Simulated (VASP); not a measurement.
# Zone-centre vibrations of BiTeBr

BiTeBr, trigonal, space group P3m1 (No. 156), with a = 4.233 Å and c = 6.306 Å. Zone-centre modes computed with LDA in VASP, at the computed lattice constants. Each line is drawn with a width of 4 cm⁻¹, chosen for the plot; the lines are those of transverse modes, and the longitudinal ones of polar modes lie higher.

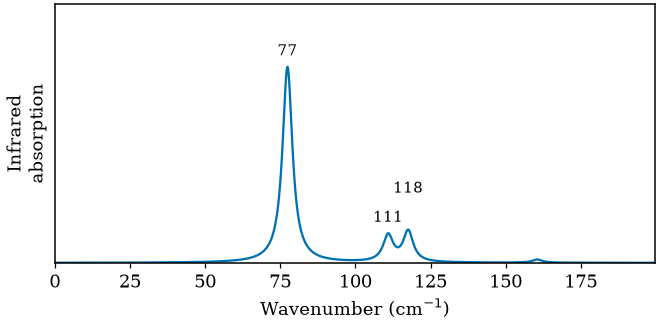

The primitive cell has three atoms, so there are 6 optical modes at the zone centre; they fall on four frequencies. The strongest infrared line is the one at 77.4 cm⁻¹.

Cost of the run (VASP, DFPT phonons and dielectric response, LDA, BiTeBr, 3 atoms, k-mesh 6×6×4, cutoff 450 eV): 5.5 min of wall time on 2 MPI ranks of Intel Xeon 6975P-C (Granite Rapids), shared host.
